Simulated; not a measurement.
**Run report: NaHg2, single-point calculation**

- system: NaHg2 (P6/mmm, 3 atoms in the cell)
- method: DFT, PBEsol, plane waves, PAW, spin-orbit coupling

The structure derives from an entry of the Crystallography Open Database.

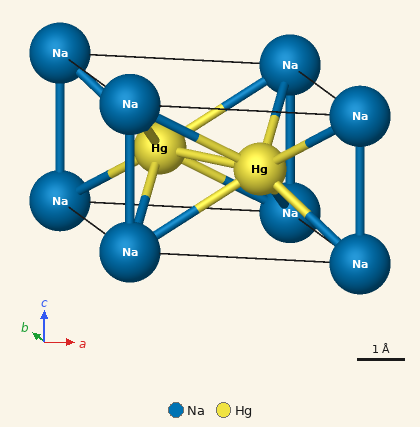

The structure as given in the input (ball-and-stick view of the cell of the calculation, seen slightly off an axis).

### Input file
```yaml
crystal:
  lattice:
    - [5.028998067909, -2.886757231381e-11, 0.0]
    - [-2.51449903393, 4.355240082407, 0.0]
    - [0.0, 0.0, 3.2303992473]
  atoms:
    - { symbol: Na, position: [0.0, 0.0, 0.0] }
    - { symbol: Hg, position: [0.3333333333333, 0.6666666666667, 0.5] }
    - { symbol: Hg, position: [0.6666666666667, 0.3333333333333, 0.5] }
basis:
  ecutwfc: "800 eV"
  ecutrho_ratio: 4
kpoints:
  mp_grid: { grid: [6, 6, 8] }
hamiltonian:
  xc: pbesol
scf:
  occupations: { method: gaussian, width: 0.05 }
output:
  forces: true
  stress: true
magnetization:
  noncollinear: true
  spin_orbit: true
```

Run on 4 threads of Intel Xeon (Granite Rapids), 32 GiB of memory available, shared host.

Launch command:
```bash
dft run input.yaml --threads 4 --pin off --max-ram 9216MiB --backend cpu --events-out ev --progress --plain --runs-dir out
```

### Log
```
Engine: dft, x86_64-unknown-linux-gnu
Pseudopotentials: kind: paw_fr
Pseudopotential: Na, paw_fr, valence charge 9, recommended cutoff 420 eV (normal), Na.paw#standard-fr
Pseudopotential: Hg, paw_fr, valence charge 20, recommended cutoff 420 eV (normal), Hg.paw#standard-fr
Functional definition: PBEsol
  exchange = pbesol_x
  correlation = pbesol_c
non-collinear run that drives no moment, with spin-orbit: no starting moment large enough to seed its density (crystal.atoms[].spin), no starting occupations that ask for one, no magnetisation constraint and no magnetic field, so the semilocal B_xc is pinned to zero
Crystal: 3 atoms, lattice volume = 70.754 Å³
Basis set: ecut = 800 eV, 3633 PW (Γ), exchange–correlation on 96×96×60 points (8 copies of the dense FFT grid, shifted against one another)
Bands: 60, of which v1, the nominal top of the filled ones, is band 49 counted from 1 (48 counted from 0)
Symmetry: 24 space group operations + 24 with time reversal
Magnetic group: BNS 191.234 (UNI 1464), of the structure as read, at distance tolerance 4.1e-5 Å
k-points: 35 of 288
Projection manifold: j_resolved (fully-relativistic pseudo-atomic orbitals)
Non-local potential: Na, projectors of the file, l = 0: 3, l = 1: 4, l = 2: 2
Non-local potential: Hg, projectors of the file, l = 0: 3, l = 1: 4, l = 2: 4, l = 3: 2
PAW form: soft (Blöchl's): semilocal exchange-correlation on the pseudo side does not see the compensation charge
PAW frozen core: Na, regenerated for the run's functional, and the local potential with it (the file was generated under x = pbe(κ = 0.804, μ = 0.2195149727645171), c = pbe(β = 0.06672455060314922))
PAW frozen core: Hg, regenerated for the run's functional, and the local potential with it (the file was generated under x = pbe(κ = 0.804, μ = 0.2195149727645171), c = pbe(β = 0.06672455060314922))
PAW one-centre angular grid: Na, 110 points (default); XC on 96 Gauss nodes
PAW one-centre angular grid: Hg, 590 points (default); XC on 64 Gauss nodes
Initial density: superposition of atomic densities (chi_scale 0.1, normalization cell, long waves kept (reshape's long-wave potential 0.00 eV rms))
Initial wavefunctions: pseudopotential atomic-orbital guess
Functional: x = pbesol(κ = 0.804, μ = 0.12345679012345678), c = pbesol(β = 0.046)
SCF iter   1: F=—  HF=-28894.073370 eV  |F-HF|=—  |Δ(HF+E_count)|=         —  Δρ=6.19e-2  dr2=4.28e0  dr2_m=0.00e0 (ungated)  ethr=3.10e-3  |M|=0.00e0 ∫|m|=0.00e0 μB  |m|>n=0.0e0 m-floor=0.0e0 τ_xc=0.0e0  β_m=0.30  ⟨swp⟩=9.5  Hψ=4969  notcnv=0  defer=18
preconditioner: auto → Resta (q_TF=auto, 2.566 Å⁻¹)  ε∞=6.1  [insulator: Δε(μ)=0.067 eV  Ē_g=9.786 eV  σ=0.050 eV  W_gap=0.60  n_scr=26 (ndim 8)  ℏωp=22.1 eV  f_vac=0.000  D(μ)=2.09/eV (n_scr^D=8)  ε∞_Penn≈6.1]
spin=Noncollinear: Resta preconditioning applied to the charge; magnetization (m_x, m_y, m_z) channels mix plain (no charge-response kernel on spin).
SCF iter   2: F=—  HF=-28893.200264 eV  |F-HF|=—  |Δ(HF+E_count)|=   8.73e-1  Δρ=3.79e-2  dr2=1.89e0  dr2_m=0.00e0 (ungated)  ethr=3.10e-3  |M|=0.00e0 ∫|m|=0.00e0 μB  |m|>n=0.0e0 m-floor=0.0e0 τ_xc=0.0e0  β_m=0.55  ⟨swp⟩=3.0  Hψ=1866  notcnv=0  defer=186
SCF iter   3: F=—  HF=-28892.510299 eV  |F-HF|=—  |Δ(HF+E_count)|=   6.90e-1  Δρ=9.52e-3  dr2=1.11e-1  dr2_m=0.00e0 (ungated)  ethr=3.10e-3  |M|=0.00e0 ∫|m|=0.00e0 μB  |m|>n=0.0e0 m-floor=0.0e0 τ_xc=0.0e0  β_m=0.77  ⟨swp⟩=3.0  Hψ=1657  notcnv=0  defer=186
SCF iter   4: F=—  HF=-28892.457459 eV  |F-HF|=—  |Δ(HF+E_count)|=   5.28e-2  Δρ=2.01e-3  dr2=6.34e-3  dr2_m=0.00e0 (ungated)  ethr=2.27e-4  |M|=0.00e0 ∫|m|=0.00e0 μB  |m|>n=0.0e0 m-floor=0.0e0 τ_xc=0.0e0  β_m=0.89  ⟨swp⟩=2.9  Hψ=1456  notcnv=0  defer=188
SCF iter   5: F=—  HF=-28892.454672 eV  |F-HF|=—  |Δ(HF+E_count)|=   2.79e-3  Δρ=6.19e-4  dr2=2.79e-4  dr2_m=0.00e0 (ungated)  ethr=1.29e-5  |M|=0.00e0 ∫|m|=0.00e0 μB  |m|>n=0.0e0 m-floor=0.0e0 τ_xc=0.0e0  β_m=0.94  ⟨swp⟩=2.0  Hψ=1557  notcnv=0  defer=188
SCF iter   6: F=—  HF=-28892.454728 eV  |F-HF|=—  |Δ(HF+E_count)|=   5.62e-5  Δρ=1.34e-4  dr2=8.05e-6  dr2_m=0.00e0 (ungated)  ethr=5.70e-7  |M|=0.00e0 ∫|m|=0.00e0 μB  |m|>n=0.0e0 m-floor=0.0e0 τ_xc=0.0e0  β_m=0.97  ⟨swp⟩=2.7  Hψ=1493  notcnv=0  defer=188
SCF iter   7: F=—  HF=-28892.454742 eV  |F-HF|=—  |Δ(HF+E_count)|=   1.37e-5  Δρ=3.78e-5  dr2=9.40e-7  dr2_m=0.00e0 (ungated)  ethr=1.64e-8  |M|=0.00e0 ∫|m|=0.00e0 μB  |m|>n=0.0e0 m-floor=0.0e0 τ_xc=0.0e0  β_m=0.99  ⟨swp⟩=2.0  Hψ=1752  notcnv=0  defer=188
SCF iter   8: F=-28892.454742 eV  HF=-28892.454742 eV  |F-HF|=4.82e-8  |Δ(HF+E_count)|=   7.42e-8  Δρ=1.15e-5  dr2=3.98e-8  dr2_m=0.00e0 (ungated)  ethr=2.04e-10  |M|=0.00e0 ∫|m|=0.00e0 μB  |m|>n=0.0e0 m-floor=0.0e0 τ_xc=0.0e0  ⟨swp⟩=3.0  Hψ=3672  notcnv=0
SCF 1 converged in 8 iterations: F = -28892.454742 eV  dr2 = 3.98e-8
  greatest PAW one-centre occupation: 1.000 electrons in one spin orbital (limit 2), on the Hg atom at site 2 (counted from 0), in its partial waves of l = 0
```

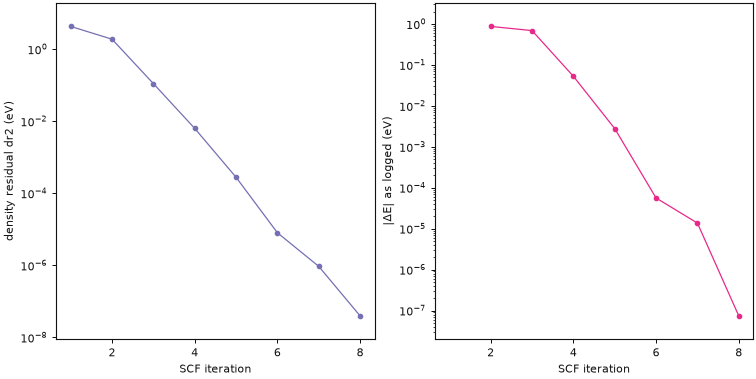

Convergence of the self-consistent field: density residual dr2 and size of the energy change against the SCF iteration. The residual falls at every step.

```
SCF converged after 8 iterations
Magnetization: |M| = 0.0000 μB,  M = (+0.0000, +0.0000, +0.0000) μB
Absolute magnetization: 0.0000 μB (∫|m|)
  site 0: m = (+0.0000, +0.0000, +0.0000) μB, |m| = 0.0000 μB  (R = 1.33 Å)
  site 1: m = (+0.0000, +0.0000, +0.0000) μB, |m| = 0.0000 μB  (R = 1.20 Å)
  site 2: m = (+0.0000, +0.0000, +0.0000) μB, |m| = 0.0000 μB  (R = 1.20 Å)
Free energy (F): -28892.454742 eV
Harris-Foulkes:  -28892.454742 eV  (|F-HF|=4.82e-8)
Internal energy: -28892.454678 eV  (E = F + TS)
E sigma→0 (E₀):  -28892.454710 eV
Entropy (-TS):   -0.000064 eV (-0.021 meV/atom)
Fermi energy:    11.145231 eV
--- Per-component energies (eV) ---
  E_band       = -1101.087535
  E_kinetic    = 1330.161946
  E_local      = -6870.825853  (includes V_loc(G=0)·N_el)
  E_nonlocal   = 235.291403
  E_hartree    = 2845.648336
  E_xc         = -478.064428
  E_vxc        = -575.414032  (∫ρ·V_xc dr)
  E_paw        = -19911.961677  (= ΣΔE_a)
  E_vpaw       = -911.607410  (= ΣTr[D̂ρ^β])
  E_aug_tail   = 0.000054  (compensation charges beyond the density's cutoff)
  E_ewald      = -6043.428094
  E_core_change = 0.723635  (= ΣΔE_core)
  E_smearing   = -0.000064  (= −TS)
  E_closure    = -0.000000  (closes the sum)
  Σ components = -28892.454742   (vs F -28892.454742, Δ=0.00e0)
--- Forces (eV/Å), atoms counted from 1 ---
  atom   1  Na    -0.00000000    -0.00000000     0.00000000
  atom   2  Hg     0.00000000     0.00000000     0.00000000
  atom   3  Hg    -0.00000000    -0.00000000    -0.00000000
  max |Σ_I F_I| component: 9.25e-18 eV/Å
--- Stress (GPa, compression-positive) ---
       -1.433338      -0.000000      -0.000000
       -0.000000      -1.433338       0.000000
       -0.000000       0.000000      -1.291968
  P = ⅓ Tr σ = -1.3862 GPa (-13.862 kbar)
```

### Key numbers

```tsv
quantity	value
outcome	converged
space group (tolerance 0.01 Å)	P6/mmm (191)
electrons treated	49
free energy	−28892.4547 eV
Fermi energy	11.145 eV
net moment of the cell	0.00 μB
integrated absolute moment	0.00 μB
pressure	−1.39 GPa
largest force (length of the vector)	under 0.001 eV/Å
wall time	5.6 s (CPU time 21 s)
peak memory	1.2 GiB
```

### Notes

Settings chosen away from the usual ones: basis.ecutwfc = "800 eV".
